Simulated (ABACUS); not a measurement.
## Band-structure run of Bi (part 1 of 2)

System: Bi (Im-3m, 1 atom in the cell).
Method: Kohn-Sham DFT of a periodic cell, MS2, SG15 ONCV 1.2 PBE, no spin polarisation (ABACUS 3.10.1).

The structure derives from a Materials Project entry.

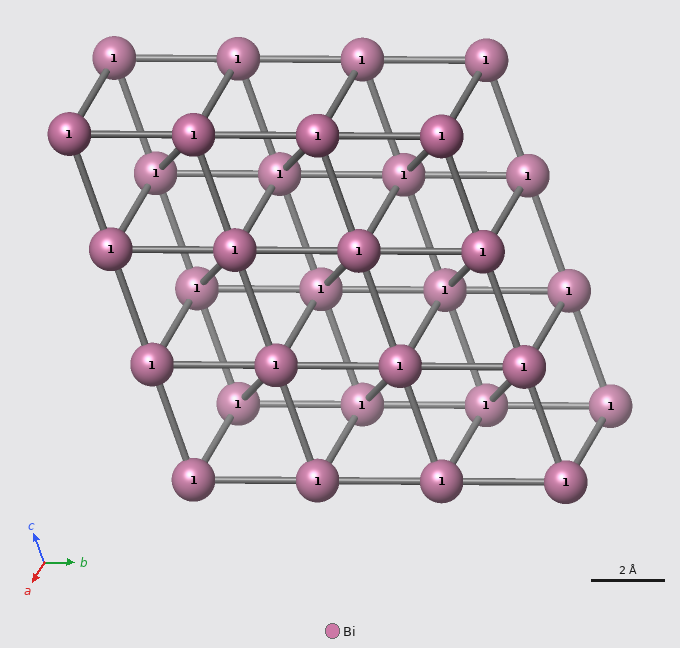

*The structure as given in the input (ball-and-stick view of the cell of the calculation, repeated 1 × 3 × 3, seen at an oblique angle; atoms are numbered from 1 in the order of the input).*

Near neighbours in the crystal (not all of them lie inside the picture): Bi has 8 Bi at 3.43 Å.

**Input**
```
INPUT_PARAMETERS
suffix              Bi
calculation         scf
basis_type          pw
pseudo_dir          ./
symmetry            1
dft_functional      MGGA_X_MS2+GGA_C_REGTPSS
ecutwfc             76
pseudo_rcut         10
nspin               1
nbands              18
ks_solver           dav
smearing_method     fd
smearing_sigma      0.00367493
scf_thr             1e-08
scf_nmax            100
mixing_type         broyden
mixing_beta         0.7
cal_force           1
cal_stress          1
mixing_tau          1
out_chg             1
kpar                4
```

**File STRU**
```
ATOMIC_SPECIES
Bi 208.9804 Bi_ONCV_PBE-1.2.upf

LATTICE_CONSTANT
1.8897261246

LATTICE_VECTORS
-1.9814305318 1.9814305318 1.9814305318
1.9814305318 -1.9814305318 1.9814305318
1.9814305318 1.9814305318 -1.9814305318

ATOMIC_POSITIONS
Cartesian

Bi
0.0
1
0.0000000000 0.0000000000 0.0000000000 1 1 1
```

**File KPT**
```
K_POINTS
0
Gamma
6 6 6 0 0 0
```

Run as:
```bash
OMP_NUM_THREADS=1 mpirun -np 4 abacus > log
```

**Output**
```
ABACUS v3.10.1

               Atomic-orbital Based Ab-initio Computation at UStc

 ------------------------------------------------------------------------------------

 READING GENERAL INFORMATION
                           global_out_dir = OUT.Bi/
                           global_in_card = INPUT
                               pseudo_dir = ./
                              orbital_dir =
                                    DSIZE = 4
                                    GSIZE = 1

 READING UNITCELL INFORMATION
                                    ntype = 1
                  lattice constant (Bohr) = 1.88973
              lattice constant (Angstrom) = 1

 READING ATOM TYPE 1
                               atom label = Bi
                      L=0, number of zeta = 1
                      L=1, number of zeta = 1
                      L=2, number of zeta = 1
             number of atom for this type = 1

                        TOTAL ATOM NUMBER = 1
CARTESIAN COORDINATES ( UNIT =       1.889726124600 Bohr ).
    atom                   x                   y                   z     mag                  vx                  vy                  vz
tauc_Bi1            0.0000000000        0.0000000000        0.0000000000  0.0000        0.0000000000        0.0000000000        0.0000000000

                          Volume (Bohr^3) = 209.987
                             Volume (A^3) = 31.1169

 Lattice vectors: (Cartesian coordinate: in unit of a_0)
             -1.98143            +1.98143            +1.98143
             +1.98143            -1.98143            +1.98143
             +1.98143            +1.98143            -1.98143
 Reciprocal vectors: (Cartesian coordinate: in unit of 2 pi/a_0)
                   +0           +0.252343           +0.252343
            +0.252343                  +0           +0.252343
            +0.252343           +0.252343                  +0
 The esolver type has been set to : ksdft_pw

                PAO radial cut off (Bohr) = 10

 Read in pseudopotential file is Bi_ONCV_PBE-1.2.upf
                     pseudopotential type = NC
          exchange-correlation functional = PBE
                 nonlocal core correction = 0
                        valence electrons = 15
                                     lmax = 3
                           number of zeta = 0
                     number of projectors = 8
                           L of projector = 0
                           L of projector = 0
                           L of projector = 1
                           L of projector = 1
                           L of projector = 2
                           L of projector = 2
                           L of projector = 3
                           L of projector = 3
 XC functional updated to : MGGA_X_MS2+GGA_C_REGTPSS
          exchange-correlation functional = MGGA_X_MS2+GGA_C_REGTPSS
     initial pseudo atomic orbital number = 0

 SETUP THE ELECTRONS NUMBER
            electron number of element Bi = 15
      total electron number of element Bi = 15
            AUTOSET number of electrons:  = 15
                           occupied bands = 8
                                   NBANDS = 18
                                   NLOCAL = 9

%%%%%%%%%%%%%%%%%%%%%%%%%%%%%%%%%%%%%%%%%%%%%%%%%%%%%%%%%%%%%%%%%%%%%%%%%%%%%%%%%%%%%%%%%%%%%%%%%%%%%%%%%%
 Warning: the number of valence electrons in pseudopotential > 5 for Bi: [Xe] 4f14 5d10 6s2 6p3
 Pseudopotentials with additional electrons can yield (more) accurate outcomes, but may be less efficient.
 If you're confident that your chosen pseudopotential is appropriate, you can safely ignore this warning.
%%%%%%%%%%%%%%%%%%%%%%%%%%%%%%%%%%%%%%%%%%%%%%%%%%%%%%%%%%%%%%%%%%%%%%%%%%%%%%%%%%%%%%%%%%%%%%%%%%%%%%%%%%

 SETUP THE PLANE WAVE BASIS
 energy cutoff for charge/potential (unit:Ry) = 304
            fft grid for charge/potential = [ 36, 36, 36 ]
                        fft grid division = [ 1, 1, 1 ]
        big fft grid for charge/potential = [ 36, 36, 36 ]
                                     nbxx = 46656
                                     nrxx = 46656

 SETUP PLANE WAVES FOR CHARGE/POTENTIAL
                    number of plane waves = 18749
                         number of sticks = 949

 PARALLEL PW FOR CHARGE/POTENTIAL
     PROC   COLUMNS(POT)             PW
        1            949          18749
 --------------- sum -------------------
        1            949          18749
                            number of |g| = 200
                                  max |g| = 27.3811
                                  min |g| = 0

----------- Double Check Mixing Parameters Begin ------------
mixing_type: broyden
mixing_beta: 0.7
mixing_gg0: 1
mixing_gg0_min: 0.1
mixing_ndim: 8
----------- Double Check Mixing Parameters End ------------

 LATTICE VECTORS: (CARTESIAN COORDINATE: IN UNIT OF A0)
             -1.98143            +1.98143            +1.98143
             +1.98143            -1.98143            +1.98143
             +1.98143            +1.98143            -1.98143
                       right hand lattice = 1
                                   NORM_A = 3.43194
                                   NORM_B = 3.43194
                                   NORM_C = 3.43194
                           ALPHA (DEGREE) = 109.471
                           BETA  (DEGREE) = 109.471
                           GAMMA (DEGREE) = 109.471

 The lattice vectors have been changed (STRU_SIMPLE.cif)

(for optimal symmetric configuration:)
                             BRAVAIS TYPE = 2
                     BRAVAIS LATTICE NAME = 02. Cubic I (body-centered)
                                    ibrav = 2
                                    IBRAV = 2
                                  BRAVAIS = BODY CENTERED CUBIC
                       LATTICE CONSTANT A = 3.96286
Original cell was already a primitive cell.
                        ROTATION MATRICES = 48
              PURE POINT GROUP OPERATIONS = 48
                   SPACE GROUP OPERATIONS = 48
                              POINT GROUP = O_h
               POINT GROUP IN SPACE GROUP = O_h

 SETUP K-POINTS
                                    nspin = 1
                   Input type of k points = Monkhorst-Pack(Gamma)
                                   nkstot = 216
                       right hand lattice = 1
(for reciprocal lattice: )
                             BRAVAIS TYPE = 3
                     BRAVAIS LATTICE NAME = 03. Cubic F (face-centered)
                                    ibrav = 3
                       right hand lattice = 1
(for k-lattice: )
                             BRAVAIS TYPE = 3
                     BRAVAIS LATTICE NAME = 03. Cubic F (face-centered)
                                    ibrav = 3
                       right hand lattice = 1
                        ROTATION MATRICES = 48
                               nkstot_ibz = 16
K-POINTS REDUCTION ACCORDING TO SYMMETRY
     IBZ    DIRECT_X    DIRECT_Y    DIRECT_Z  WEIGHT  ibz2bz
       1  0.00000000  0.00000000  0.00000000  0.0046       0
       2 -0.16666667  0.16666667  0.00000000  0.0556       1
       3 -0.33333333  0.33333333  0.00000000  0.0556       2
       4  0.50000000  0.50000000  0.00000000  0.0278       3
       5 -0.33333333  0.16666667  0.16666667  0.1111       7
       6  0.50000000  0.33333333  0.16666667  0.2222       8
       7  0.33333333  0.33333333  0.33333333  0.0370      14
       8  0.50000000  0.16666667  0.16666667  0.0370      43
       9  0.33333333  0.33333333  0.16666667  0.0556      44
      10 -0.16666667  0.16666667  0.16666667  0.0278      47
      11 -0.33333333  0.16666667  0.33333333  0.1111      52
      12  0.50000000  0.50000000  0.16666667  0.0556      57
      13  0.50000000  0.33333333  0.33333333  0.1111      58
      14 -0.33333333  0.33333333  0.33333333  0.0278      88
      15  0.50000000  0.50000000  0.33333333  0.0556      93
      16  0.50000000  0.50000000  0.50000000  0.0046     129

                               nkstot now = 16
[... K-POINTS DIRECT COORDINATES: 16 rows ...]

           k-point number in this process = 4
       minimum distributed K point number = 4
[... stars of the k points ...]

[... K-POINTS CARTESIAN COORDINATES: 4 rows ...]

[... K-POINTS DIRECT COORDINATES: 4 rows ...]

 SETUP PLANE WAVES FOR WAVE FUNCTIONS
     energy cutoff for wavefunc (unit:Ry) = 76
              fft grid for wave functions = [ 36, 36, 36 ]
                    number of plane waves = 3319
                         number of sticks = 303

 PARALLEL PW FOR WAVE FUNCTIONS
     PROC   COLUMNS(POT)             PW
        1            303           3319
 --------------- sum -------------------
        1            303           3319

 SETUP NONLOCAL PSEUDOPOTENTIALS IN PLANE WAVE BASIS
 Bi non-local projectors:
 projector 1 L=0
 projector 2 L=0
 projector 3 L=1
 projector 4 L=1
 projector 5 L=2
 projector 6 L=2
 projector 7 L=3
 projector 8 L=3
      TOTAL NUMBER OF NONLOCAL PROJECTORS = 32

 Init Non-Local PseudoPotential table :
 Init Non-Local-Pseudopotential done.

                                     npwx = 2343

 -------------------------------------------
 SELF-CONSISTENT
 -------------------------------------------
                                 init_chg = atomic

 PW ALGORITHM --------------- ION=   1  ELEC=   1--------------------------------
 Notice: Threshold on eigenvalues was too large.
 hsover_error=0.15 > DRHO=0.0217302
 Origin diag ethr = 0.01
 New diag ethr = 0.000144868

 Density error is 0.0217834468244
                          Error Threshold = 0.000144868221984
----------------------------------------------------------
     Energy           Rydberg                 eV
----------------------------------------------------------
 E_KohnSham     -134.1805288119      -1825.6197524949
 E_Harris       -134.3602114659      -1828.0644604217
 E_Fermi        1.0270856978         13.9742178248
----------------------------------------------------------

 PW ALGORITHM --------------- ION=   1  ELEC=   2--------------------------------

 Density error is 0.0032896553168
                          Error Threshold = 0.000145222978829
----------------------------------------------------------
     Energy           Rydberg                 eV
----------------------------------------------------------
 E_KohnSham     -134.2892605026      -1827.0991230419
 E_Harris       -133.9593585424      -1822.6105766015
 E_Fermi        1.0051046767         13.6751506900
----------------------------------------------------------

 PW ALGORITHM --------------- ION=   1  ELEC=   3--------------------------------
```
